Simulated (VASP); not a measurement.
# The band structure of Te

Te (space group P3₁21, No. 152); a = 4.457 Å and c = 5.929 Å. The bands below were calculated in VASP with the TB-mBJ functional (a plane-wave cutoff of 350 eV and 6 × 6 × 4 k-points). Dots are the computed points. Zero is the top of the valence band.

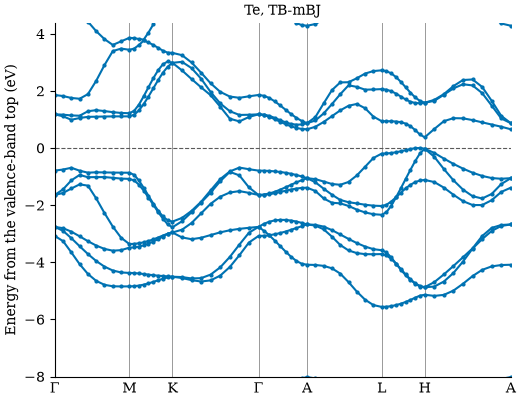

**Where on the path is the highest filled state?** Between H and L (about 11 % of the way from H).

**Where is the bottom of the conduction band?** At H.

**Is the gap on this path direct, and how large is it?** Indirect, 0.37 eV; the smallest vertical gap is 0.40 eV.

The run leaves out spin–orbit coupling, which for Te splits and shifts bands noticeably.

Run time: 51 s on 4 MPI ranks of AMD EPYC 7R43 (Zen 3), shared host (VASP, SCF and bands, TB-mBJ, Te, 3 atoms, k-mesh 6×6×4, cutoff 350 eV).
